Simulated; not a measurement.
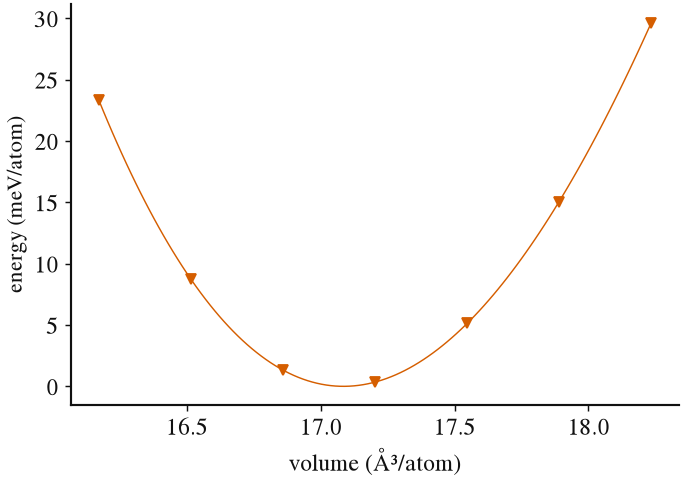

The figure shows the energy against volume.

Calculation: all-electron LAPW DFT, no spin polarisation; energies at scaled volumes of the given cell, shape and fractions fixed, counted from the fit's minimum, third-order Birch-Murnaghan fit. Level: PBEsol.

Q: For which of these solids was it computed?
A. Al₂Pt, Fm-3m (No. 225)
B. CaCl₂, Pnnm (No. 58)
C. CdCu₂GeSe₄, I-42m (No. 121)

A: A, Al₂Pt: energy from 0.34 meV/atom to 29.65 meV/atom, V0 17.09 Å³/atom, B0 138 GPa. The others give: CaCl₂, energy from 0.11 meV/atom to 21.02 meV/atom, V0 27.36 Å³/atom, B0 37 GPa; CdCu₂GeSe₄, energy from 0.11 meV/atom to 17.61 meV/atom, V0 22.72 Å³/atom, B0 66.2 GPa.

For Al₂Pt, limits of the calculation: spin-orbit coupling left out, heavy elements.

For CaCl₂, limits of the calculation: shape and atomic fractions are frozen while scaling, which makes layered, chain and framework solids too stiff.

For CdCu₂GeSe₄, limits of the calculation: shape and atomic fractions are frozen while scaling, which makes layered, chain and framework solids too stiff.

Time and hardware: 3 timed runs behind this (PBEsol equation of state; inputs of 3 to 8 atoms) took 51 s to 22 min of wall time each, on 2 to 4 threads of various AMD EPYC, Arm Neoverse and Intel Xeon processors. The hosts were shared with other jobs. The program was a development build.
